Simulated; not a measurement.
# TiSi₂: reflectivity from infrared to ultraviolet

Zhiqinite (TiSi₂), space group Fddd (No. 70), a = 4.773 Å, b = 8.236 Å and c = 8.523 Å. The program computed the response with PBE and spin–orbit coupling, from independent transitions between the bands, on a mesh of 8 × 8 × 8 k-points. The carriers enter as a Drude term with a damping of 0.20 eV, which is set by hand. The field points along the crystal's 4.77 Å period.

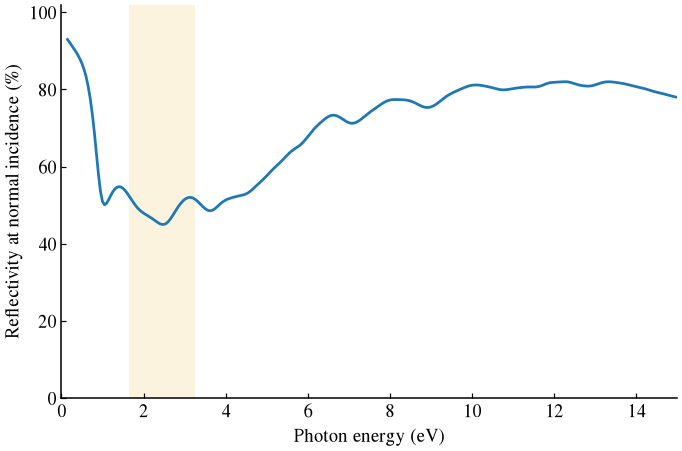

At 0.5 eV the metal reflects 87 % of the light. Within the visible range (shaded) the value runs between 45 and 52 %. The carriers alone would have a plasma energy of 5.2 eV; transitions between bands shape the curve as well.

The mesh is coarse for a metal, so the part at low energy may not be settled. Local fields are left out.

Measured cost: 17 min on 4 threads of Arm Neoverse V2, shared host (SCF and optical response, PBE, spin-orbit, TiSi2, 6 atoms, k-mesh 6×6×6, cutoff 420 eV, dense mesh 8×8×8).
